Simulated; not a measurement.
## Run report: W₃S, geometry relaxation

The run: geometry relaxation of W₃S (slab, 4 atoms in the cell). Method and program: DFT PBE, scalar-relativistic, plane waves, PAW, PAW set soft_1, no spin polarisation.

The structure derives from an entry of the Crystallography Open Database. The input holds or restrains some coordinates. Forces given for the steps count only the free coordinates. Figures and captions count atoms from 1; the log counts them from 0 in places.

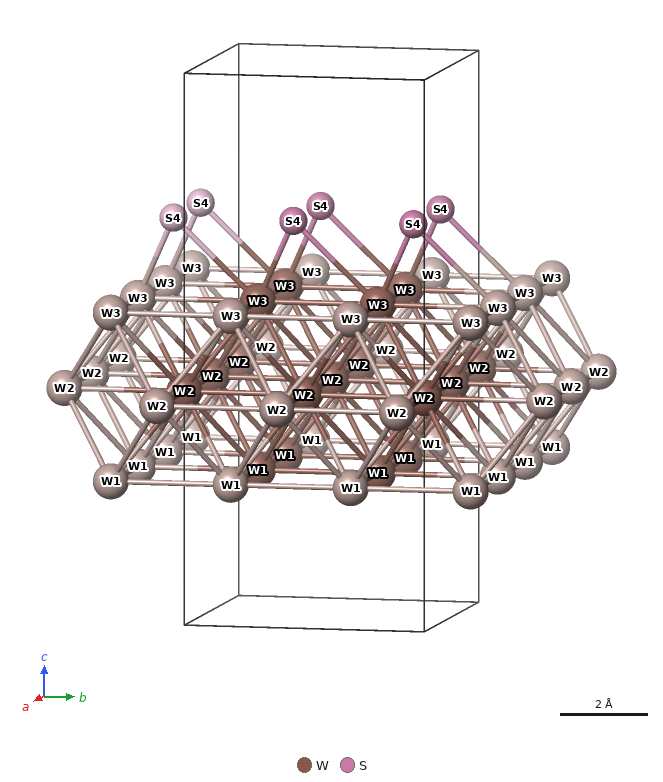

Fig. 1: The input geometry (ball-and-stick view of the 2 × 2 repeat of the cell, with the vacuum cut short, seen slightly off an axis; neighbours outside the cell are drawn fainter; atoms are numbered from 1 in the order of the input). An atom can appear more than once, as a periodic image.

**Summary**

```json
{"quantity": "outcome", "value": "converged under the restraints of the input"}
{"quantity": "electrons treated", "value": "48"}
{"quantity": "free energy", "value": "−32056.5941 eV"}
{"quantity": "work function, top face", "value": "4.61 eV"}
{"quantity": "work function, bottom face", "value": "4.57 eV"}
{"quantity": "Fermi energy", "value": "4.964 eV"}
{"quantity": "gap on the k-point mesh", "value": "none (metallic)"}
{"quantity": "final volume", "value": "158.46 Å³"}
{"quantity": "work function (upper face)", "value": "4.61 eV"}
{"quantity": "largest force (length of the vector) at the end, held atoms and coordinates included", "value": "0.887 eV/Å"}
{"quantity": "hardware", "value": "1 thread of Arm Neoverse V2, 24 GiB of memory available, shared host"}
{"quantity": "wall time", "value": "32 s"}
{"quantity": "peak memory", "value": "0.43 GiB"}
```

**Remarks**

Spin–orbit coupling is left out, which matters for W.

**The input**
```yaml
crystal:
  lattice:
    - [2.8547213223, 0.0, 0.0]
    - [0.0, 2.8547213223, 0.0]
    - [0.0, 0.0, 19.4446428902]
  atoms:
    - { symbol: W, position: [0.5, 0.5, 0.2057121863] }
    - { symbol: W, position: [0.0, 0.0, 0.3071173012] }
    - { symbol: W, position: [0.5, 0.5, 0.4085774645] }
    - { symbol: S, position: [0.6666666667, 0.8333333333, 0.5095887167] }
basis:
  ecutwfc: 420
kpoints:
  mp_grid: { grid: [9, 9, 1] }
hamiltonian:
  xc: pbe
  pseudopotentials: { kind: paw, paw: { folder: soft_1 } }
scf:
  occupations: { method: gaussian, width: 0.1 }
output:
  forces: true
  eigenvalues: true
relax:
  adjacent_minimum: "off"
  f_tol: 0.025
  max_steps: 16
  constraints: [{ sites: [0, 1, 2] }, { sites: [3], fix: xy }]
efield:
  axis: 3
  dipole_correction: true
  ramp_width: 0.04
```

Launched with:
```bash
dft run input.yaml --threads 1 --pin off --max-ram 3072MiB --backend cpu --events-out ev --progress --plain --runs-dir out
```

**The program's output**
```
Engine: dft, aarch64-unknown-linux-gnu
Pseudopotentials: kind: paw
Pseudopotential: W, paw, valence charge 14, recommended cutoff 420 eV (normal), [file]
Pseudopotential: S, paw, valence charge 6, recommended cutoff 420 eV (normal), [file]
Functional definition: PBE
  parameter kappa = 0.804
  parameter beta = 0.06672455060314922
  exchange = pbe_x(kappa = kappa, mu = beta*pi^2/3)
  correlation = pbe_c(beta = beta)
Crystal: 4 atoms, lattice volume = 158.463 Å³
Basis set: ecut = 420 eV, 3117 PW (Γ), exchange–correlation on 40×40×270 points (8 copies of the dense FFT grid, shifted against one another)
Bands: 29, of which v1, the nominal top of the filled ones, is band 24 counted from 1 (23 counted from 0)
Symmetry: 1 space group operations
Space group: P1 (ITA 1), of the structure as read, at distance tolerance 5.4e-5 Å
k-points: 41 of 81 (time reversal used)
Non-local potential: W, projectors of the file, l = 0: 3, l = 1: 2, l = 2: 2, l = 3: 1
Non-local potential: S, projectors of the file, l = 0: 2, l = 1: 2, l = 2: 1
PAW form: soft (Blöchl's): semilocal exchange-correlation on the pseudo side does not see the compensation charge
PAW one-centre angular grid: W, 590 points (default); XC on 64 Gauss nodes
PAW one-centre angular grid: S, 110 points (default); XC on 64 Gauss nodes
Initial density: superposition of atomic densities (neutral atoms: chi_scale 0, normalization atom)
Initial wavefunctions: pseudopotential atomic-orbital guess
Functional: x = pbe(κ = 0.804, μ = 0.2195149727645171), c = pbe(β = 0.06672455060314922)
SCF iter   1: F=—  HF=-32058.969096 eV  |F-HF|=—  |Δ(HF+E_count)|=         —  Δρ=4.49e-2  dr2=2.57e1  ethr=3.10e-3  p=0.000 e·Å  D=9.54e-7 V/Å  ΔV_dip=-0.00 eV  dr2_dipole=5.93e-1  V_vac-E_F(+/−)=6.85/6.85 eV  ⟨swp⟩=8.0  Hψ=6383  notcnv=0
efield: sawtooth ramp at fractional position 0.8377 (placed from the atoms, in the widest stretch of the axis that holds none; the zero of the levels goes with the place), width 0.0400; the density the first Hamiltonian is built on has a dipole p = 0.000 e·Å; the dipole correction subtracts the counter field D = 9.54e-7 V/Å, which shifts the + side's vacuum level by -0.00 eV against the − side's; the planar-averaged density in the ramp window peaks in size at 9.3e-7 e/Å³
preconditioner: auto → LDOS  [metal: Δε(μ)=0.046 eV  Ē_g=5.506 eV  σ=0.100 eV  W_gap=0.25  n_scr=24 (ndim 8)  ℏωp=14.5 eV  f_vac=0.504  D(μ)=3.67/eV (n_scr^D=12)  β→1.0]
SCF iter   2: F=—  HF=-32058.278497 eV  |F-HF|=—  |Δ(HF+E_count)|=   6.91e-1  Δρ=4.29e-2  dr2=4.10e1  ethr=3.10e-3  p=0.131 e·Å  D=1.49e-1 V/Å  ΔV_dip=-2.90 eV  dr2_dipole=1.67e1  V_vac-E_F(+/−)=1.92/4.83 eV  ⟨swp⟩=4.8  Hψ=3388  notcnv=0  defer=13
SCF iter   3: F=—  HF=-32056.631805 eV  |F-HF|=—  |Δ(HF+E_count)|=    1.65e0  Δρ=1.05e-2  dr2=9.37e-1  ethr=3.10e-3  p=0.028 e·Å  D=3.15e-2 V/Å  ΔV_dip=-0.61 eV  dr2_dipole=1.33e-2  V_vac-E_F(+/−)=4.82/5.44 eV  ⟨swp⟩=5.0  Hψ=3266  notcnv=0  defer=8
SCF iter   4: F=—  HF=-32056.598781 eV  |F-HF|=—  |Δ(HF+E_count)|=   3.30e-2  Δρ=3.44e-3  dr2=8.47e-2  ethr=1.95e-3  p=0.018 e·Å  D=2.00e-2 V/Å  ΔV_dip=-0.39 eV  dr2_dipole=4.62e-2  V_vac-E_F(+/−)=4.45/4.84 eV  ⟨swp⟩=2.0  Hψ=1663  notcnv=0  defer=12
SCF iter   5: F=—  HF=-32056.594109 eV  |F-HF|=—  |Δ(HF+E_count)|=   4.67e-3  Δρ=1.53e-3  dr2=2.85e-2  ethr=1.77e-4  p=0.007 e·Å  D=7.63e-3 V/Å  ΔV_dip=-0.15 eV  dr2_dipole=1.26e-2  V_vac-E_F(+/−)=4.53/4.68 eV  ⟨swp⟩=2.1  Hψ=1510  notcnv=0  defer=12
SCF iter   6: F=—  HF=-32056.593550 eV  |F-HF|=—  |Δ(HF+E_count)|=   5.59e-4  Δρ=4.96e-4  dr2=6.19e-4  ethr=5.95e-5  p=0.002 e·Å  D=1.83e-3 V/Å  ΔV_dip=-0.04 eV  dr2_dipole=1.38e-5  V_vac-E_F(+/−)=4.60/4.63 eV  ⟨swp⟩=1.4  Hψ=1258  notcnv=0  defer=12
SCF iter   7: F=—  HF=-32056.593784 eV  |F-HF|=—  |Δ(HF+E_count)|=   2.34e-4  Δρ=2.34e-4  dr2=5.08e-4  ethr=1.29e-6  p=-0.001 e·Å  D=-1.36e-3 V/Å  ΔV_dip=0.03 eV  dr2_dipole=3.64e-5  V_vac-E_F(+/−)=4.63/4.60 eV  ⟨swp⟩=3.6  Hψ=2504  notcnv=0  defer=12
SCF iter   8: F=—  HF=-32056.593768 eV  |F-HF|=—  |Δ(HF+E_count)|=   1.63e-5  Δρ=9.60e-5  dr2=1.39e-4  ethr=1.06e-6  p=-0.001 e·Å  D=-1.65e-3 V/Å  ΔV_dip=0.03 eV  dr2_dipole=1.61e-5  V_vac-E_F(+/−)=4.62/4.59 eV  ⟨swp⟩=1.4  Hψ=1222  notcnv=0  defer=12
SCF iter   9: F=-32056.593763 eV  HF=-32056.593770 eV  |F-HF|=6.69e-6  |Δ(HF+E_count)|=   2.22e-6  Δρ=2.92e-5  dr2=7.60e-6  ethr=3.26e-8  p=-0.002 e·Å  D=-2.14e-3 V/Å  ΔV_dip=0.04 eV  dr2_dipole=9.54e-7  V_vac-E_F(+/−)=4.62/4.58 eV  ⟨swp⟩=9.8  Hψ=6716  notcnv=0
SCF 1 converged in 9 iterations: F = -32056.593763 eV  dr2 = 7.60e-6
  greatest PAW one-centre occupation: 0.999 electrons in one spin orbital (limit 2), on the W atom at site 1 (counted from 0), in its partial waves of l = 0
relax step   1: F+E_penalty+E_count = -32056.59376317 eV  Δ(F+E_penalty+E_count) = +0.000e0 eV  max|allowed force component| = 9.800e-2 eV/Å  Δτ_max = 0.0000 Å  (9 SCF iters, dr2 threshold 1.56e-5 eV, accepted)
Initial density: handed on by an earlier stage of this run
Initial wavefunctions: those handed on with the density
iter 1 solved again at ethr=8.93e-7 eV; its pass at ethr=3.10e-3 eV (dr2=4.29e-4 eV) is discarded
SCF iter   1: F=—  HF=-32056.594199 eV  |F-HF|=—  |Δ(HF+E_count)|=         —  Δρ=3.37e-4  dr2=4.37e-4  ethr=8.93e-7  p=-0.002 e·Å  D=-2.14e-3 V/Å  ΔV_dip=0.04 eV  dr2_dipole=1.91e-6  V_vac-E_F(+/−)=4.62/4.58 eV  ⟨swp⟩=2.1  Hψ=3815  notcnv=0
efield: sawtooth ramp at fractional position 0.8377 (handed on by an earlier solve), width 0.0400; the density the first Hamiltonian is built on has a dipole p = -0.002 e·Å; the dipole correction subtracts the counter field D = -2.14e-3 V/Å, which shifts the + side's vacuum level by +0.04 eV against the − side's; the planar-averaged density in the ramp window peaks in size at 5.1e-6 e/Å³
preconditioner: auto → LDOS  [metal: Δε(μ)=0.051 eV  Ē_g=5.192 eV  σ=0.100 eV  W_gap=0.28  n_scr=24 (ndim 8)  ℏωp=14.5 eV  f_vac=0.510  D(μ)=4.53/eV (n_scr^D=26)  β→1.0]
SCF iter   2: F=—  HF=-32056.594167 eV  |F-HF|=—  |Δ(HF+E_count)|=   3.22e-5  Δρ=1.95e-4  dr2=2.64e-4  ethr=8.93e-7  p=-0.001 e·Å  D=-1.54e-3 V/Å  ΔV_dip=0.03 eV  dr2_dipole=2.81e-5  V_vac-E_F(+/−)=4.60/4.57 eV  ⟨swp⟩=2.0  Hψ=1828  notcnv=0
SCF iter   3: F=—  HF=-32056.594142 eV  |F-HF|=—  |Δ(HF+E_count)|=   2.46e-5  Δρ=4.33e-5  dr2=9.23e-6  ethr=5.49e-7  p=-0.002 e·Å  D=-1.92e-3 V/Å  ΔV_dip=0.04 eV  dr2_dipole=6.34e-8  V_vac-E_F(+/−)=4.61/4.57 eV  ⟨swp⟩=2.0  Hψ=1642  notcnv=0
SCF iter   4: F=—  HF=-32056.594129 eV  |F-HF|=—  |Δ(HF+E_count)|=   1.27e-5  Δρ=1.04e-5  dr2=5.20e-7  ethr=1.92e-8  p=-0.002 e·Å  D=-1.86e-3 V/Å  ΔV_dip=0.04 eV  dr2_dipole=1.89e-8  V_vac-E_F(+/−)=4.61/4.57 eV  ⟨swp⟩=2.9  Hψ=2223  notcnv=0
SCF iter   5: F=-32056.594129 eV  HF=-32056.594129 eV  |F-HF|=2.53e-9  |Δ(HF+E_count)|=   7.70e-8  Δρ=3.68e-6  dr2=3.97e-8  ethr=2.08e-10  p=-0.002 e·Å  D=-1.89e-3 V/Å  ΔV_dip=0.04 eV  dr2_dipole=1.24e-11  V_vac-E_F(+/−)=4.61/4.57 eV  ⟨swp⟩=8.9  Hψ=6034  notcnv=0
SCF 2 converged in 5 iterations: F = -32056.594129 eV  dr2 = 3.97e-8
relax step   2: F+E_penalty+E_count = -32056.59412935 eV  Δ(F+E_penalty+E_count) = -3.662e-4 eV  max|allowed force component| = 2.693e-3 eV/Å  Δτ_max = 0.0071 Å  (5 SCF iters, accepted)
```

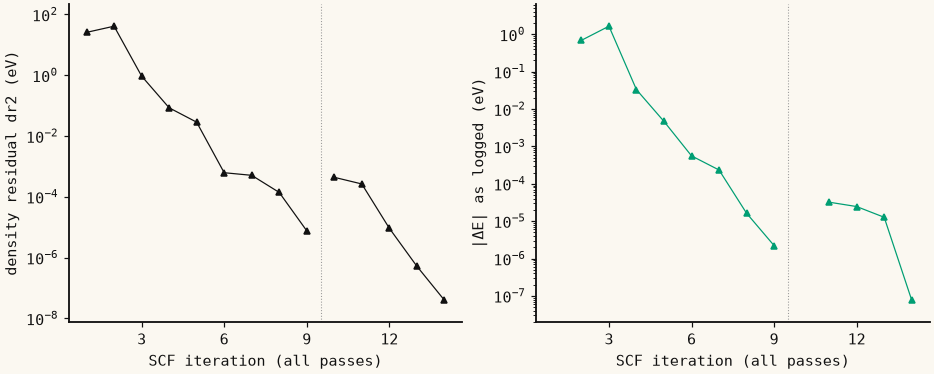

Fig. 2: Convergence of the self-consistent field: density residual dr2 and size of the energy change against the SCF iteration. The dotted lines part the SCF passes of the relaxation: geometry steps, rejected trials and re-solves on a re-selected basis. The passes take 9 and 5 iterations.

```
SCF converged after 5 iterations
Free energy (F): -32056.594129 eV
Harris-Foulkes:  -32056.594129 eV  (|F-HF|=2.53e-9)
Internal energy: -32056.571492 eV  (E = F + TS)
E sigma→0 (E₀):  -32056.582811 eV
Entropy (-TS):   -0.022638 eV (-5.659 meV/atom)
Fermi energy:    4.963940 eV
Dipole field:    D = -0.001884 V/Å  (p = -0.001650 e·Å, saw-weighted, corrected)
Work function:   Φ+ = 4.6081 eV   Φ− = 4.5715 eV
Levels:          The Fermi level and band energies are counted from a zero that moves with the ramp; work functions are not
--- Per-component energies (eV) ---
  E_band       = -982.402318
  E_kinetic    = 1365.978728
  E_local      = -35796.419730  (includes V_loc(G=0)·N_el)
  E_nonlocal   = -39.669569
  E_hartree    = 17377.745729
  E_xc         = -887.506550
  E_vxc        = -770.759547  (∫ρ·V_xc dr)
  E_paw        = -26341.969409  (= ΣΔE_a)
  E_vpaw       = -496.963129  (= ΣTr[D̂ρ^β])
  E_aug_tail   = 0.000464  (compensation charges beyond the density's cutoff)
  E_efield     = 0.000002  (sawtooth field / dipole correction)
  E_vefield    = -0.044407  (∫n·V_field dr)
  E_ewald      = 12265.268843
  E_smearing   = -0.022638  (= −TS)
  E_closure    = 0.000000  (closes the sum)
  Σ components = -32056.594129   (vs F -32056.594129, Δ=0.00e0)
--- Forces (eV/Å), atoms counted from 1 ---
  atom   1  W      0.04192268    -0.03263589     0.05514367
  atom   2  W     -0.11604872    -0.34558725     0.31867264
  atom   3  W      0.18810026    -0.50147721    -0.37116077
  atom   4  S     -0.11396775     0.87970117    -0.00269322
  max |Σ_I F_I| component: 3.77e-5 eV/Å
--- Band table (eV; the first three rows and the last of 41) ---
  k-point 0: bands = ["-69.1539", "-68.8290", "-68.5773", "-33.6546", "-33.2794", "-33.1071", "-33.0781", "-32.7262", "-32.7213", "-32.6179", "-32.4475", "-32.4320", "-10.0807", "-3.2514", "-1.4434", "-0.4010", "0.4401", "1.0443", "1.7762", "3.4718", "3.9068", "4.4090", "4.4832", "5.0393", "5.4214", "6.1639", "6.5904", "6.7310", "7.2732"]
  k-point 1: bands = ["-69.1494", "-68.8242", "-68.5742", "-33.6392", "-33.3008", "-33.1592", "-33.0767", "-32.8252", "-32.7106", "-32.5868", "-32.5119", "-32.4337", "-9.9315", "-2.9282", "-1.1812", "-0.1319", "0.6242", "1.0519", "1.9184", "3.0843", "3.7932", "4.0136", "4.5601", "5.0441", "5.4288", "5.8706", "6.3599", "6.6333", "7.2882"]
  k-point 2: bands = ["-69.1380", "-68.8121", "-68.5664", "-33.6107", "-33.4238", "-33.2382", "-33.0557", "-33.0084", "-32.6821", "-32.6596", "-32.5727", "-32.4385", "-9.5187", "-2.0896", "-0.6490", "0.1915", "0.7108", "1.1913", "1.8797", "2.8640", "3.6404", "4.0235", "4.7171", "4.8784", "5.2171", "5.5990", "5.9657", "6.3571", "6.9483"]
  k-point 40: bands = ["-69.1128", "-68.7849", "-68.5478", "-33.7250", "-33.6018", "-33.3291", "-33.2465", "-33.0939", "-32.8191", "-32.6752", "-32.6257", "-32.5382", "-8.3732", "-1.6329", "-0.1798", "0.1843", "1.0168", "2.0815", "2.5687", "2.8835", "3.4678", "3.5776", "4.0531", "4.5756", "4.9330", "5.7457", "6.0686", "6.5537", "6.7792"]
--- Relaxed structure (2 steps of the walk, 2 accepted, 0 SCFs on fresh bases) ---
  F+E_penalty+E_count = -32056.59412935 eV   max|allowed force component| = 2.693e-3 eV/Å
  atoms:
    - { symbol: W, position: [0.49999999999999994, 0.49999999999999994, 0.2057121863] }
    - { symbol: W, position: [0.0, 0.0, 0.3071173012] }
    - { symbol: W, position: [0.49999999999999994, 0.49999999999999994, 0.4085774645] }
    - { symbol: S, position: [0.6666666667, 0.8333333333, 0.5092216416237882] }
```

**Trajectory as extended XYZ (Å, eV, eV/Å), 2 frames, from step=1 to step=2**
```
4
Lattice="2.8547 0.0000 0.0000 0.0000 2.8547 0.0000 0.0000 0.0000 19.4446" Properties=species:S:1:pos:R:3:forces:R:3 step=1 energy=-32056.59376
W     1.4274    1.4274    4.0000    0.0418  -0.0315   0.0600
W     0.0000    0.0000    5.9718   -0.1185  -0.3441   0.3177
W     1.4274    1.4274    7.9446    0.2095  -0.4622  -0.2810
S     1.9031    2.3789    9.9088   -0.1329   0.8378  -0.0980
4
Lattice="2.8547 0.0000 0.0000 0.0000 2.8547 0.0000 0.0000 0.0000 19.4446" Properties=species:S:1:pos:R:3:forces:R:3 step=2 energy=-32056.59413
W     1.4274    1.4274    4.0000    0.0419  -0.0326   0.0551
W     0.0000    0.0000    5.9718   -0.1160  -0.3456   0.3187
W     1.4274    1.4274    7.9446    0.1881  -0.5015  -0.3712
S     1.9031    2.3789    9.9016   -0.1140   0.8797  -0.0027
```

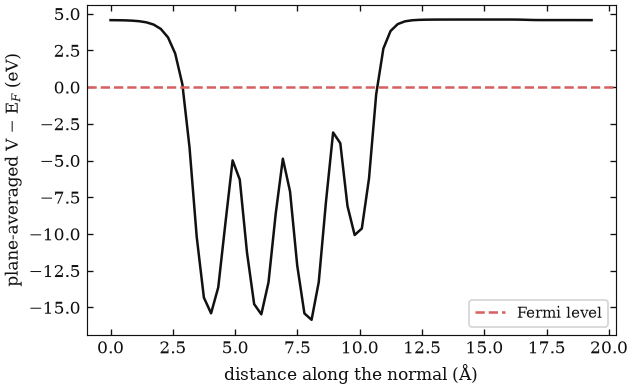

Fig. 3: Plane average of the electrostatic potential energy of an electron across the cell, from the Fermi level. The vacuum level lies 4.61 eV above the Fermi level on the upper side and 4.57 eV on the lower.

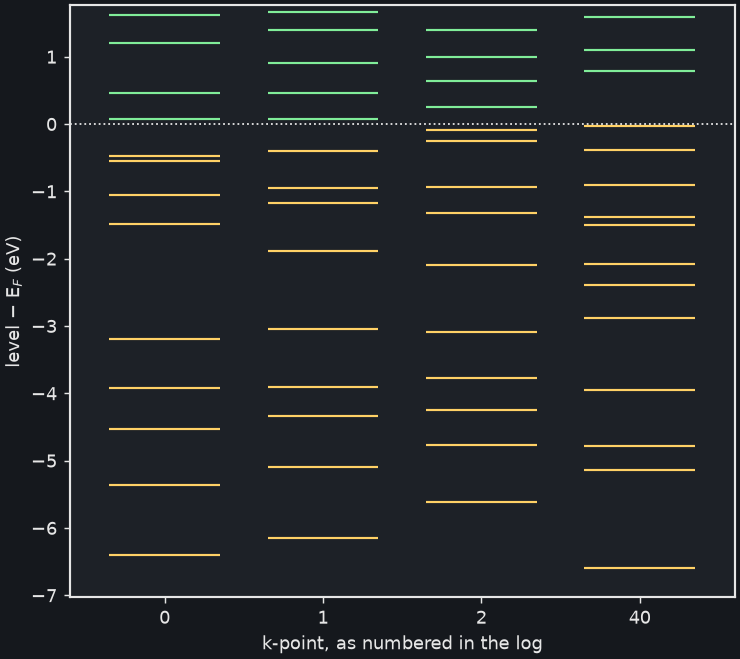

Fig. 4: Kohn–Sham levels near the Fermi level (dotted) at the few k-points that the log prints; levels within 0.02 eV of each other stand side by side. The system is metallic on the full mesh.
